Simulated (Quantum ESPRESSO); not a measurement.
# BAs (F-43m): phonons against volume, part 5 of 8

Which modes of BAs drive its thermal expansion?

What experiment has found for this phase:
- volume expansion coefficient 11.55 1e-6/K near room temperature (given in “Basic Physical Properties of Cubic Boron Arsenide (three times its linear coefficient)”, 2019, arxiv:1911.11281)
- volume expansion coefficient 10.8 1e-6/K near room temperature (given in “Thermal expansion coefficients of high thermal conducting BAs and BP materials (three times its linear coefficient)”, 2019, arxiv:1906.04101)

Quantum ESPRESSO 7.5; DFT LDA, scalar-relativistic, plane waves, GBRV ultrasoft pseudopotentials.

So far. Step 4 (Ground state at this cell): On a basis chosen for the relaxed cell the pressure is -0.050 GPa, small enough for phonons. Step 5 (Zone-centre response): The Born charges sum to zero within 0.086 e; the rest is removed before use. Acoustic frequencies in this log differ from zero by the error of the sum rule, which ph.x does not impose.

### Step 6. Forces on a displaced cell

System of this step: BAs. The cell holds 54 atoms: 27 B and 27 As. Cell: a = 10.073 Å, b = 10.073 Å, c = 10.073 Å, α = 60.0°, β = 60.0°, γ = 60.0°. It derives from BAs, repeated 3×3×3.

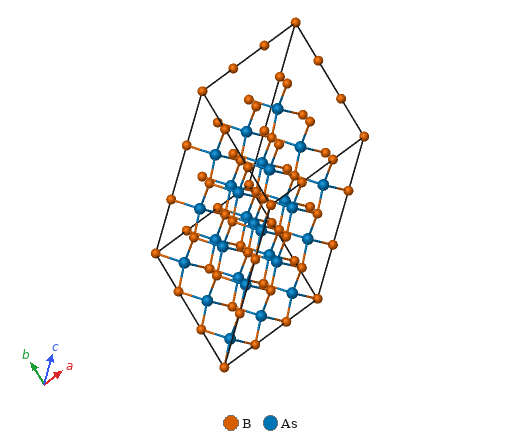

The cell of this step (boron orange, arsenic blue). Bonds to atoms that aren't drawn are left out. Some periodic images of atoms are drawn too.

The input, disp-00001.in:

```
&CONTROL
  calculation = 'scf'
  prefix      = 'x'
  outdir      = './tmp'
  pseudo_dir  = './pseudo'
  tprnfor     = .true.
  disk_io     = 'none'
/
&SYSTEM
  ibrav       = 0
  nat         = 54
  ntyp        = 2
  ecutwfc     = 40.0
  ecutrho     = 240.0
  occupations = 'fixed'
  nbnd        = 110
/
&ELECTRONS
  conv_thr         = 1.0d-11
  mixing_beta      = 0.7
  electron_maxstep = 100
/
ATOMIC_SPECIES
 B      10.8100  B.upf
 As     74.9216  As.upf
CELL_PARAMETERS angstrom
     0.000000000    7.122851271    7.122851271
     7.122851271    0.000000000    7.122851271
     7.122851271    7.122851271    0.000000000
ATOMIC_POSITIONS crystal
 B      0.001985460   0.000000000   0.000000000
 B      0.333333333   0.000000000   0.000000000
 B      0.666666667   0.000000000   0.000000000
 B      0.000000000   0.333333333   0.000000000
 B      0.333333333   0.333333333   0.000000000
 B      0.666666667   0.333333333   0.000000000
 B      0.000000000   0.666666667   0.000000000
 B      0.333333333   0.666666667   0.000000000
 B      0.666666667   0.666666667   0.000000000
 B      0.000000000   0.000000000   0.333333333
 B      0.333333333   0.000000000   0.333333333
 B      0.666666667   0.000000000   0.333333333
 B      0.000000000   0.333333333   0.333333333
 B      0.333333333   0.333333333   0.333333333
 B      0.666666667   0.333333333   0.333333333
 B      0.000000000   0.666666667   0.333333333
 B      0.333333333   0.666666667   0.333333333
 B      0.666666667   0.666666667   0.333333333
 B      0.000000000   0.000000000   0.666666667
 B      0.333333333   0.000000000   0.666666667
 B      0.666666667   0.000000000   0.666666667
 B      0.000000000   0.333333333   0.666666667
 B      0.333333333   0.333333333   0.666666667
 B      0.666666667   0.333333333   0.666666667
 B      0.000000000   0.666666667   0.666666667
 B      0.333333333   0.666666667   0.666666667
 B      0.666666667   0.666666667   0.666666667
 As     0.083333333   0.083333333   0.083333333
 As     0.416666667   0.083333333   0.083333333
 As     0.750000000   0.083333333   0.083333333
 As     0.083333333   0.416666667   0.083333333
 As     0.416666667   0.416666667   0.083333333
 As     0.750000000   0.416666667   0.083333333
 As     0.083333333   0.750000000   0.083333333
 As     0.416666667   0.750000000   0.083333333
 As     0.750000000   0.750000000   0.083333333
 As     0.083333333   0.083333333   0.416666667
 As     0.416666667   0.083333333   0.416666667
 As     0.750000000   0.083333333   0.416666667
 As     0.083333333   0.416666667   0.416666667
 As     0.416666667   0.416666667   0.416666667
 As     0.750000000   0.416666667   0.416666667
 As     0.083333333   0.750000000   0.416666667
 As     0.416666667   0.750000000   0.416666667
 As     0.750000000   0.750000000   0.416666667
 As     0.083333333   0.083333333   0.750000000
 As     0.416666667   0.083333333   0.750000000
 As     0.750000000   0.083333333   0.750000000
 As     0.083333333   0.416666667   0.750000000
 As     0.416666667   0.416666667   0.750000000
 As     0.750000000   0.416666667   0.750000000
 As     0.083333333   0.750000000   0.750000000
 As     0.416666667   0.750000000   0.750000000
 As     0.750000000   0.750000000   0.750000000
K_POINTS automatic
 3 3 3 0 0 0
```

Started as:

```console
OMP_NUM_THREADS=1 mpirun -n 4 pw.x -nk 4 -in disp-00001.in > disp-00001.out
```

What it wrote:

```text
[banner, memory and clock lines left out]
Program PWSCF v.7.5

     Message from routine setup:
     using ibrav=0 with symmetry is DISCOURAGED, use correct ibrav instead

     G-vector sticks info

     bravais-lattice index     =            0
     lattice parameter (alat)  =      19.0357  a.u.
     unit-cell volume          =    4877.3983 (a.u.)^3
     number of atoms/cell      =           54
     number of atomic types    =            2
     number of electrons       =       216.00
     number of Kohn-Sham states=          110
     kinetic-energy cutoff     =      40.0000  Ry
     charge density cutoff     =     240.0000  Ry
     scf convergence threshold =      1.0E-11
     mixing beta               =       0.7000
     number of iterations used =            8  plain     mixing
     Exchange-correlation= SLA  PZ   NOGX NOGC
                           (   1   1   0   0   0   0   0)

     celldm(1)=  19.035651  celldm(2)=   0.000000  celldm(3)=   0.000000
     celldm(4)=   0.000000  celldm(5)=   0.000000  celldm(6)=   0.000000

     crystal axes: (cart. coord. in units of alat)
               a(1) = (   0.000000   0.707107   0.707107 )
               a(2) = (   0.707107   0.000000   0.707107 )
               a(3) = (   0.707107   0.707107   0.000000 )

     reciprocal axes: (cart. coord. in units 2 pi/alat)
               b(1) = ( -0.707107  0.707107  0.707107 )
               b(2) = (  0.707107 -0.707107  0.707107 )
               b(3) = (  0.707107  0.707107 -0.707107 )

     PseudoPot. # 1 for B  read from file:
     ./pseudo/B.upf
     Pseudo is Ultrasoft + core correction, Zval =  3.0
     Using radial grid of  781 points,  4 beta functions with:
                l(1) =   0
                l(2) =   0
                l(3) =   1
                l(4) =   1
     Q(r) pseudized with  8 coefficients,  rinner =    1.100   1.100   1.100

     PseudoPot. # 2 for As read from file:
     ./pseudo/As.upf
     Pseudo is Ultrasoft + core correction, Zval =  5.0
     Using radial grid of  875 points,  6 beta functions with:
                l(1) =   0
                l(2) =   0
                l(3) =   1
                l(4) =   1
                l(5) =   2
                l(6) =   2
     Q(r) pseudized with  8 coefficients,  rinner =    1.300   1.300   1.300
                                                       1.300   1.300

     atomic species   valence    mass     pseudopotential
     B                 3.00    10.81000     B ( 1.00)
     As                5.00    74.92160     As( 1.00)

      2 Sym. Ops. (no inversion) found

   Cartesian axes

     site n.     atom                  positions (alat units)
         1        B      tau(   1) = (   0.0000000   0.0014039   0.0014039  )
         2        B      tau(   2) = (   0.0000000   0.2357023   0.2357023  )
         3        B      tau(   3) = (   0.0000000   0.4714045   0.4714045  )
         4        B      tau(   4) = (   0.2357023   0.0000000   0.2357023  )
         5        B      tau(   5) = (   0.2357023   0.2357023   0.4714045  )
         6        B      tau(   6) = (   0.2357023   0.4714045   0.7071068  )
         7        B      tau(   7) = (   0.4714045   0.0000000   0.4714045  )
         8        B      tau(   8) = (   0.4714045   0.2357023   0.7071068  )
         9        B      tau(   9) = (   0.4714045   0.4714045   0.9428090  )
        10        B      tau(  10) = (   0.2357023   0.2357023   0.0000000  )
        11        B      tau(  11) = (   0.2357023   0.4714045   0.2357023  )
        12        B      tau(  12) = (   0.2357023   0.7071068   0.4714045  )
        13        B      tau(  13) = (   0.4714045   0.2357023   0.2357023  )
        14        B      tau(  14) = (   0.4714045   0.4714045   0.4714045  )
        15        B      tau(  15) = (   0.4714045   0.7071068   0.7071068  )
        16        B      tau(  16) = (   0.7071068   0.2357023   0.4714045  )
[...]
20        B      tau(  20) = (   0.4714045   0.7071068   0.2357023  )
        21        B      tau(  21) = (   0.4714045   0.9428090   0.4714045  )
        22        B      tau(  22) = (   0.7071068   0.4714045   0.2357023  )
        23        B      tau(  23) = (   0.7071068   0.7071068   0.4714045  )
        24        B      tau(  24) = (   0.7071068   0.9428090   0.7071068  )
        25        B      tau(  25) = (   0.9428090   0.4714045   0.4714045  )
        26        B      tau(  26) = (   0.9428090   0.7071068   0.7071068  )
        27        B      tau(  27) = (   0.9428090   0.9428090   0.9428090  )
        28        As     tau(  28) = (   0.1178511   0.1178511   0.1178511  )
        29        As     tau(  29) = (   0.1178511   0.3535534   0.3535534  )
        30        As     tau(  30) = (   0.1178511   0.5892557   0.5892557  )
        31        As     tau(  31) = (   0.3535534   0.1178511   0.3535534  )
        32        As     tau(  32) = (   0.3535534   0.3535534   0.5892557  )
        33        As     tau(  33) = (   0.3535534   0.5892557   0.8249579  )
        34        As     tau(  34) = (   0.5892557   0.1178511   0.5892557  )
        35        As     tau(  35) = (   0.5892557   0.3535534   0.8249579  )
        36        As     tau(  36) = (   0.5892557   0.5892557   1.0606602  )
        37        As     tau(  37) = (   0.3535534   0.3535534   0.1178511  )
        38        As     tau(  38) = (   0.3535534   0.5892557   0.3535534  )
        39        As     tau(  39) = (   0.3535534   0.8249579   0.5892557  )
        40        As     tau(  40) = (   0.5892557   0.3535534   0.3535534  )
        41        As     tau(  41) = (   0.5892557   0.5892557   0.5892557  )
        42        As     tau(  42) = (   0.5892557   0.8249579   0.8249579  )
        43        As     tau(  43) = (   0.8249579   0.3535534   0.5892557  )
[...]
47        As     tau(  47) = (   0.5892557   0.8249579   0.3535534  )
        48        As     tau(  48) = (   0.5892557   1.0606602   0.5892557  )
        49        As     tau(  49) = (   0.8249579   0.5892557   0.3535534  )
        50        As     tau(  50) = (   0.8249579   0.8249579   0.5892557  )
        51        As     tau(  51) = (   0.8249579   1.0606602   0.8249579  )
        52        As     tau(  52) = (   1.0606602   0.5892557   0.5892557  )
        53        As     tau(  53) = (   1.0606602   0.8249579   0.8249579  )
        54        As     tau(  54) = (   1.0606602   1.0606602   1.0606602  )

     number of k points=    10
                       cart. coord. in units 2pi/alat
        k(    1) = (   0.0000000   0.0000000   0.0000000), wk =   0.0740741
[...]
iteration # 11     ecut=    40.00 Ry     beta= 0.70
     Davidson diagonalization with overlap
     ethr =  5.87E-10,  avg # of iterations =  5.1

     total energy              =   -1247.19028037 Ry
     estimated scf accuracy    <       0.00000016 Ry

     iteration # 12     ecut=    40.00 Ry     beta= 0.70
     Davidson diagonalization with overlap
     ethr =  7.37E-11,  avg # of iterations =  4.0

     total energy              =   -1247.19028034 Ry
     estimated scf accuracy    <       0.00000012 Ry

     iteration # 13     ecut=    40.00 Ry     beta= 0.70
     Davidson diagonalization with overlap
     ethr =  5.38E-11,  avg # of iterations =  3.2

     total energy              =   -1247.19028037 Ry
     estimated scf accuracy    <          3.6E-09 Ry

     iteration # 14     ecut=    40.00 Ry     beta= 0.70
     Davidson diagonalization with overlap
     ethr =  1.65E-12,  avg # of iterations =  6.2

     total energy              =   -1247.19028037 Ry
     estimated scf accuracy    <          3.4E-09 Ry

     iteration # 15     ecut=    40.00 Ry     beta= 0.70
     Davidson diagonalization with overlap
     ethr =  1.57E-12,  avg # of iterations =  2.0

     total energy              =   -1247.19028037 Ry
     estimated scf accuracy    <          6.7E-10 Ry

     iteration # 16     ecut=    40.00 Ry     beta= 0.70
     Davidson diagonalization with overlap
     ethr =  3.11E-13,  avg # of iterations =  3.9

     total energy              =   -1247.19028037 Ry
     estimated scf accuracy    <          9.3E-11 Ry

     iteration # 17     ecut=    40.00 Ry     beta= 0.70
     Davidson diagonalization with overlap
     ethr =  1.00E-13,  avg # of iterations =  3.7

     total energy              =   -1247.19028037 Ry
     estimated scf accuracy    <          1.4E-11 Ry

     iteration # 18     ecut=    40.00 Ry     beta= 0.70
     Davidson diagonalization with overlap
     ethr =  1.00E-13,  avg # of iterations =  1.0

     total energy              =   -1247.19028037 Ry
     estimated scf accuracy    <          1.2E-11 Ry

     iteration # 19     ecut=    40.00 Ry     beta= 0.70
     Davidson diagonalization with overlap
     ethr =  1.00E-13,  avg # of iterations =  1.0

     End of self-consistent calculation

          k = 0.0000 0.0000 0.0000 ( 20827 PWs)   bands (ev):

    -6.9479  -5.2131  -5.2068  -5.2061  -5.2061  -5.2061  -5.2061  -5.2054
    -5.1995  -4.5869  -4.5817  -4.5817  -4.5817  -4.5817  -4.5765  -3.0980
    -3.0873  -3.0868  -3.0863  -3.0861  -3.0859  -3.0859  -3.0856  -3.0854
    -3.0849  -3.0844  -3.0739   0.7404   0.7471   0.7478   0.7483   0.7486
     0.7494   0.7494   0.7501   0.7504   0.7509   0.7516   0.7582   1.7931
     1.7964   1.7992   1.7992   1.7992   1.7992   1.8020   1.8051   2.3905
     2.3913   2.3952   2.3959   2.3964   2.3968   2.3968   2.3972   2.3976
     2.3984   2.4021   2.4030   2.6708   2.6749   2.6757   2.6758   2.6766
     2.6811   5.0878   5.0948   5.0956   5.0961   5.0964   5.0964   5.0964
     5.0964   5.0967   5.0972   5.0979   5.1046   5.5027   5.5069   5.5104
     5.5104   5.5105   5.5111   5.5111   5.5117   5.5118   5.5118   5.5154
     5.5198   7.0581   7.0732   7.0756   7.0760   7.0767   7.0768   7.0771
     7.0771   7.0772   7.0772   7.0775   7.0776   7.0783   7.0787   7.0812
     7.0966   8.6058   8.6111   8.6165   9.8187   9.8231

          k = 0.2357 0.2357-0.2357 ( 20866 PWs)   bands (ev):

    -6.7428  -6.1408  -5.3729  -5.3703  -5.3679  -5.1595  -5.1570  -5.1545
    -4.6903  -4.6877  -4.6851  -4.2286  -3.8994  -3.8966  -3.8939  -3.7350
    -3.7322  -3.7295  -3.0847  -3.0800  -3.0797  -3.0797  -3.0793  -3.0750
[...]
7.5922   7.5992   8.2400   8.2478  10.2032  10.2114

          k = 0.4714 0.0000-0.0000 ( 20831 PWs)   bands (ev):

[...]
7.6307   7.6330   7.6333   7.6354   9.7581  10.3508

          k =-0.0000-0.4714 0.4714 ( 20829 PWs)   bands (ev):

[...]
7.0038   7.2667   7.2669   8.2334  10.0915  11.0962

          k =-0.2357 0.2357 0.2357 ( 20866 PWs)   bands (ev):

[...]
7.5925   7.5965   8.2398   8.2442  10.2051  10.2073

          k = 0.2357 0.2357 0.2357 ( 20866 PWs)   bands (ev):

[...]
7.5948   7.5988   8.2434   8.2480  10.2065  10.2090

          k = 0.0000 0.4714-0.0000 ( 20831 PWs)   bands (ev):

[...]
7.6280   7.6327   7.6333   7.6403   9.7581  10.3508

          k = 0.0000-0.4714-0.4714 ( 20829 PWs)   bands (ev):

[...]
7.0038   7.2628   7.2709   8.2333  10.0916  11.0929

          k =-0.4714 0.0000-0.4714 ( 20829 PWs)   bands (ev):

[...]
7.0063   7.2630   7.2679   8.2367  10.0932  11.0909

          k = 0.4714 0.0000-0.4714 ( 20829 PWs)   bands (ev):

[...]
1.0117   1.0172   1.4353   1.4382   2.0518   2.0552   2.0574   2.0577
     2.5585   2.8680   2.8697   3.4251   3.4282   3.4293   3.4311   3.7472
     3.7777   3.7809   3.8339   3.8367   3.9746   4.0019   4.0048   4.0951
     4.0958   4.3730   4.3755   4.3770   4.3798   4.5087   4.5115   4.5624
     4.5632   4.5640   4.5715   4.5875   4.7415   4.7425   4.7440   4.7459
     5.1591   5.1634   5.2921   5.2932   5.5132   5.5175   5.6085   5.6107
     5.7919   5.7978   5.7994   5.8004   5.8074   6.2838   6.2878   6.2890
     6.2910   6.4953   6.5002   6.6728   6.9113   6.9177   6.9368   6.9430
     7.0016   7.2657   7.2708   8.2300  10.0900  11.0583

     highest occupied, lowest unoccupied level (ev):     8.6165    9.7581

!    total energy              =   -1247.19028037 Ry
     estimated scf accuracy    <          5.0E-12 Ry

     The total energy is the sum of the following terms:
     one-electron contribution =     183.43680147 Ry
     hartree contribution      =      33.24139244 Ry
     xc contribution           =    -922.44441787 Ry
     ewald contribution        =    -541.42405641 Ry

     convergence has been achieved in  19 iterations

     Forces acting on atoms (cartesian axes, Ry/au):

     atom    1 type  1   force =    -0.00036090   -0.00950144   -0.00950144
     atom    2 type  1   force =     0.00022597    0.00031350    0.00031350
     atom    3 type  1   force =    -0.00022213    0.00029849    0.00029849
     atom    4 type  1   force =     0.00004970   -0.00022150    0.00003529
     atom    5 type  1   force =    -0.00000020    0.00003096    0.00003067
     atom    6 type  1   force =    -0.00004790    0.00003081   -0.00022138
     atom    7 type  1   force =     0.00027097   -0.00044749    0.00025681
     atom    8 type  1   force =    -0.00027485    0.00025745   -0.00044380
     atom    9 type  1   force =    -0.00000025    0.00003082    0.00003083
     atom   10 type  1   force =     0.00004970    0.00003529   -0.00022150
     atom   11 type  1   force =    -0.00000020    0.00003067    0.00003096
     atom   12 type  1   force =    -0.00004790   -0.00022138    0.00003081
     atom   13 type  1   force =     0.00003482   -0.00000401   -0.00000401
     atom   14 type  1   force =    -0.00003474   -0.00000391   -0.00000391
     atom   15 type  1   force =     0.00000009    0.00002824    0.00002824
     atom   16 type  1   force =    -0.00000045   -0.00001579   -0.00001578
[...]
atom   47 type  2   force =    -0.00000160   -0.00007562   -0.00006194
     atom   48 type  2   force =     0.00000304   -0.00006168   -0.00007538
     atom   49 type  2   force =    -0.00006210   -0.00001538    0.00002013
     atom   50 type  2   force =     0.00000009   -0.00001346   -0.00001392
     atom   51 type  2   force =     0.00006204    0.00002093   -0.00001607
     atom   52 type  2   force =    -0.00008293   -0.00001353   -0.00001353
     atom   53 type  2   force =     0.00008180   -0.00001331   -0.00001331
     atom   54 type  2   force =     0.00000003   -0.00002394   -0.00002394

     Total force =     0.015878     Total SCF correction =     0.000001
     Message from routine punch:
     Nothing written, as per user request (disk_io='none')
```

The job ended after 15 min (4 MPI ranks of Arm Neoverse V1, shared host).

This step gave:

```yaml
gap_on_the_k_mesh: 1.142 eV
```

Force (size) by element, in eV/Å:

```tsv
element	atoms	mean	spread (r.m.s.)	least	largest
B	27	0.017	0.065	0.001	0.346
As	27	0.016	0.038	0.000	0.151
```

The atoms with the largest values:

```tsv
atom	x, y, z (Å)	force (eV/Å)
B1	0.00, 0.01, 0.01	-0.009, -0.244, -0.244
As28	1.19, 1.19, 1.19	0.068, 0.096, 0.096
As30	1.19, 5.94, 5.94	-0.060, 0.089, 0.089
As34	5.94, 1.19, 5.94	0.001, 0.028, 0.029
As46	5.94, 5.94, 1.19	0.001, 0.029, 0.028
B7	4.75, 0.00, 4.75	0.007, -0.012, 0.007
B19	4.75, 4.75, 0.00	0.007, 0.007, -0.012
B20	4.75, 7.12, 2.37	-0.007, -0.011, 0.007
```

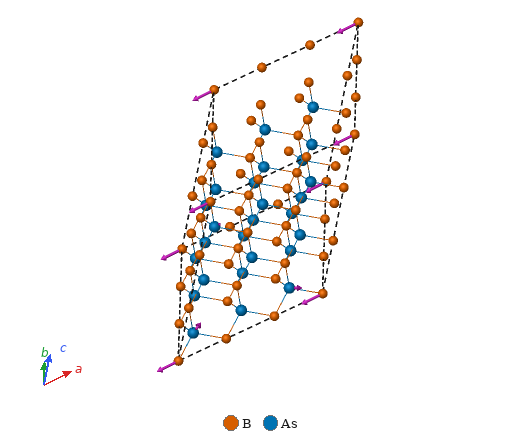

Force as arrows, the longest 0.346 eV/Å. Bonds to atoms that aren't drawn are left out. Some periodic images of atoms are drawn too.

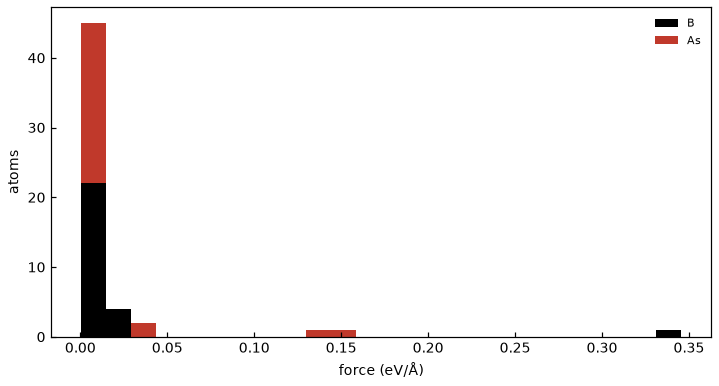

Force as a stacked histogram.

At this level the gap is 1.14 eV on the k-mesh of the self-consistent run, which can miss the band edges.

### Step 7. Forces on a displaced cell

One atom (for the harmonic constants) or a pair of atoms (for the cubic ones) is moved by a few hundredths of an ångström; the forces on all atoms give a column of force constants. The threshold is tight because the forces are small.

disp-00002.in, as its differences from disp-00001.in of step 6:

```diff
@@ -30,3 +30,3 @@
 ATOMIC_POSITIONS crystal
- B      0.001985460   0.000000000   0.000000000
+ B      0.000000000   0.000000000   0.000000000
  B      0.333333333   0.000000000   0.000000000
@@ -57,3 +57,3 @@
  B      0.666666667   0.666666667   0.666666667
- As     0.083333333   0.083333333   0.083333333
+ As     0.085318793   0.083333333   0.083333333
  As     0.416666667   0.083333333   0.083333333
```

Started as:

```console
OMP_NUM_THREADS=1 mpirun -n 4 pw.x -nk 4 -in disp-00002.in > disp-00002.out
```

What it wrote:

```text
[banner, memory and clock lines left out]
Program PWSCF v.7.5

     Message from routine setup:
     using ibrav=0 with symmetry is DISCOURAGED, use correct ibrav instead

     G-vector sticks info

     bravais-lattice index     =            0
     lattice parameter (alat)  =      19.0357  a.u.
     unit-cell volume          =    4877.3983 (a.u.)^3
     number of atoms/cell      =           54
     number of atomic types    =            2
     number of electrons       =       216.00
[...]
atom    1 type  1   force =     0.00233078    0.00347364    0.00347364
     atom    2 type  1   force =    -0.00263341    0.00371503    0.00371503
     atom    3 type  1   force =    -0.00000021    0.00005258    0.00005258
[...]
atom   53 type  2   force =    -0.00000024    0.00001748    0.00001748
     atom   54 type  2   force =    -0.00006831    0.00000329    0.00000329

     Total force =     0.017948     Total SCF correction =     0.000001
     Message from routine punch:
     Nothing written, as per user request (disk_io='none')
[key lines of the parts left out:]
!    total energy              =   -1247.19023800 Ry
convergence has been achieved in  19 iterations
```

It took 15 min on 4 MPI ranks; 60 min of CPU time.

[end of part 5 of 8]

[Logs are printed without paths, hosts, clocks, repeated set-up lines and the standing remarks that a program may print on its own settings, such as how far it seeks lower states.]

[Hosts, paths, dates, database ids (printed as entryN), source tags and the programs' standing remarks are cut or masked in the printed files.]

[A step with changed settings may run another functional than the one named; its input shows which.]

[Of the runs on displaced cells, only some may be shown.]
